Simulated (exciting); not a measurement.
# The Mg K edge of NaMgF₃: the core exciton

NaMgF₃, cubic, space group Pm3̄m (No. 221), with a = 3.951 Å. The absorbing Mg atom has six F at 1.98 Å as nearest neighbours. The Mg K edge comes from the Bethe–Salpeter equation on LDA bands in exciting, an all-electron program, with 23 empty bands on 4 × 4 × 4 k-points and a Lorentzian half width of 0.45 eV. The legend names which part of the interaction between the excited electron and the core hole is kept.

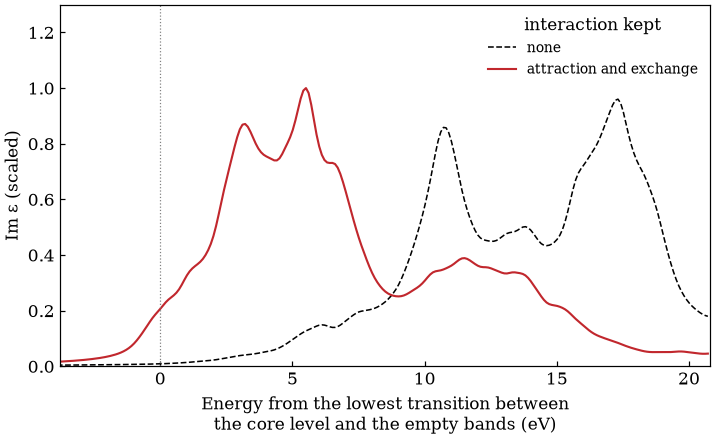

In the range drawn the curve without any interaction is highest at 17.3 eV, the one with the full interaction at 5.5 eV. Of the absorption drawn, the part below 3 eV rises from 1 to 19 %: the attraction between the electron and the hole moves weight down. The first bright line lies 0.8 eV below the plot's zero: there the electron is bound to the core hole, though the broadening merges the line with its neighbours. On 64 k-points such energies aren't converged. Leaving out the exchange part of the interaction changes the curve by at most 1 % of its height. With 64 k-points the small features at higher energy aren't all real. Absolute edge energies aren't given, since Kohn–Sham levels miss them by far. Whether NaMgF₃ takes this structure at room conditions isn't tested here.

Values given without a source come from calculations.

Measured cost of this study's runs, whether or not they are used above (exciting, LDA, LAPW, NaMgF3, 5 atoms, k-mesh 4×4×4), on shared hosts:

| run | empty bands | hardware | runs | wall time |
| --- | --- | --- | --- | --- |
| SCF | – | 2 MPI ranks of Arm Neoverse V2 | 2 | 58 to 60 s each |
| core-level BSE | 23 | 2 MPI ranks of Arm Neoverse V2 | 1 | 23 min |
| independent-particle core spectrum, from stored matrix elements | 23 | 2 threads of Arm Neoverse V2 | 1 | 1.5 s |
| core-level BSE without exchange, from stored matrix elements | 23 | 2 threads of Arm Neoverse V2 | 1 | 21 s |

Each time is that of one step. Some steps read the files of earlier runs, which need not all be listed here.
